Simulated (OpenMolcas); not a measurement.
Multiconfigurational calculation for V⁴⁺

- system: V⁴⁺, among 5 point charges of −1.5 e at 1.79 Å, square pyramid (C4v), axial distortion 1.05, whose field is part of the energies.
- method: state-averaged SS-CASPT2, IPEA shift 0.25, imaginary shift 0.1 hartree, closed shells 3s 3p correlated, active space 1 electron in the shell 3d, basis ANO-RCC-VDZP, DKH2 scalar Hamiltonian, spin-orbit coupling by RASSI with atomic mean-field integrals (OpenMolcas)

## Key numbers

- outcome: converged
- energy of the lowest spin-free term: −953.69047 hartree
- energy of the lowest spin-orbit level: −953.69138 hartree
- CASPT2 correlation energy: −0.1938 hartree
- largest spread among components of a term: 0.0 cm⁻¹
- lowest reference weight: 0.966
- hardware: 1 thread of Intel Xeon (Sapphire Rapids), 192 GiB of memory available, shared host
- wall time: 0.77 s

## Notes

To bear in mind: point charges lack covalency, field too small at true ligand charges.

## The input
```
&GATEWAY
Coord
1

V 0.0 0.0 0.0
Basis=ANO-RCC-VDZP
Group=NoSym
NoMove
AngMom=0.0 0.0 0.0
AMFI
XField
5 Angstrom 0
1.790000 0.000000 0.000000 -1.500000
0.000000 1.790000 0.000000 -1.500000
-1.790000 0.000000 0.000000 -1.500000
0.000000 -1.790000 0.000000 -1.500000
0.000000 0.000000 1.879500 -1.500000
&SEWARD
&RASSCF
FileOrb=start.orb
Symmetry=1
Spin=2
nActEl=1 0 0
Inactive=9
Ras2=5
CIRoot=5 5 1
SDav=5
CIMx=300
Iter=120 100
PrWF=0.3
OrbListing=Nothing
MaxOrb=0
>>> COPY $Project.JobIph JOB001
&RASSI
NrOfJobIphs=1 5
1 2 3 4 5
IphNames
JOB001
EJob
SpinOrbit
DIPRint=1.0
SOCoupling=1000.0
Subsets=2
Property=9
'ANGMOM' 1 'ANGMOM' 2 'ANGMOM' 3 'MLTPL  1' 1 'MLTPL  1' 2 'MLTPL  1' 3
'AMFI' 1 'AMFI' 2 'AMFI' 3
SOProperty=3
'ANGMOM' 1 'ANGMOM' 2 'ANGMOM' 3
>>> COPY JOB001 $Project.JobIph
&CASPT2
Multistate=5 1 2 3 4 5
NoMult
Frozen=5
IPEA=0.25
Imaginary=0.1
MaxIter=60
WThr=0.0 0.3 0.05
PrWF=0.5
NoMix
```

The file start.orb holds starting orbitals from an earlier step. A driver script formed the levels outside the program, from RASSI's spin-orbit matrix and the CASPT2 energies (for multi-state variants, the effective Hamiltonian), averaged over the components of each term or state. The log and the time are those of the CASPT2 step.

Launched with:
```bash
OMP_NUM_THREADS=1 MOLCAS_MEM=1689 MOLCAS_PROJECT=a pymolcas a.inp > a.log  # once for each step of the input, in one work folder
```

## Log (extracts)
```
--- CASPT2 ---
Orbital specifications:
      -----------------------

      Symmetry species                           1
                                                 a
      Frozen orbitals                            5
      Inactive orbitals                          4
      Active orbitals                            5
      Secondary orbitals                        20
      Deleted orbitals                           0
      Number of basis functions                 34
Type of calculation                        SS-CASPT2
      Fock operator                              state-specific
      IPEA shift                                 0.25
      Real shift                                 0.00
      Imaginary shift                            0.10
      The input orbitals will be transformed to quasi-canonical
Reference energy:        -953.4966481913
      E2 (Non-variational):      -0.1937514906
      Shift correction:          -0.0000670549
      E2 (Variational):          -0.1938185454
      Total energy:            -953.6904667368
      Residual norm:              0.0000003687
      Reference weight:           0.96617
      Contributions to the CASPT2 correlation energy
      Active & Virtual Only:         -0.0000000001
      One Inactive Excited:          -0.0367183678
      Two Inactive Excited:          -0.1570331226
Reference energy:        -953.4966481913
      E2 (Non-variational):      -0.1937514906
      Shift correction:          -0.0000670549
      E2 (Variational):          -0.1938185454
      Total energy:            -953.6904667368
      Residual norm:              0.0000003687
      Reference weight:           0.96617
      Contributions to the CASPT2 correlation energy
      Active & Virtual Only:         -0.0000000001
      One Inactive Excited:          -0.0367183678
      Two Inactive Excited:          -0.1570331226
::    CASPT2 Root  1     Total energy:   -953.69046674
::    CASPT2 Root  2     Total energy:   -953.69046674
::    CASPT2 Root  3     Total energy:   -953.68648274
::    CASPT2 Root  4     Total energy:   -953.66879661
::    CASPT2 Root  5     Total energy:   -953.64577616
```

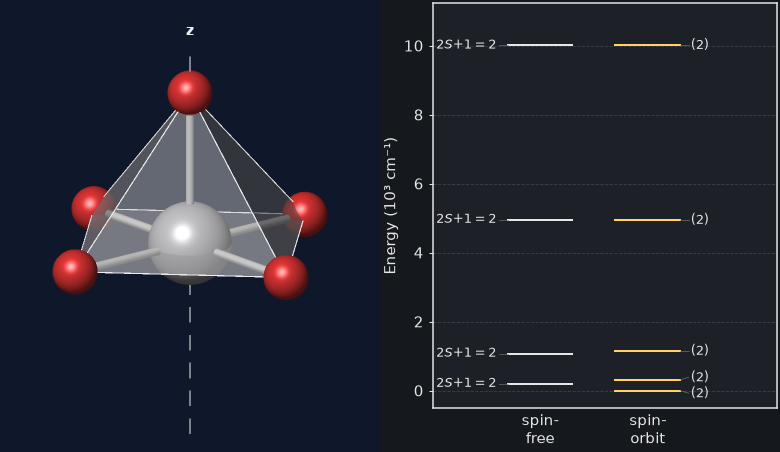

Fig. 1: V⁴⁺ (3d) among 5 point charges of −1.5 e at 1.79 Å, arranged as: square pyramid (C4v), axial distortion 1.05, with its levels. Labels give the representation in O, Td, D4 or D3 as the site allows (double group for half-integer spin) where it could be assigned and, in brackets, the degeneracy; spin-free states, where drawn, share the zero of the spin-orbit levels. The ground level is a Kramers doublet, 100 % from states of spin multiplicity 2. Its principal g values are 0.14, 1.10 and 1.10, easy-plane. The next level lies at 311 cm⁻¹.
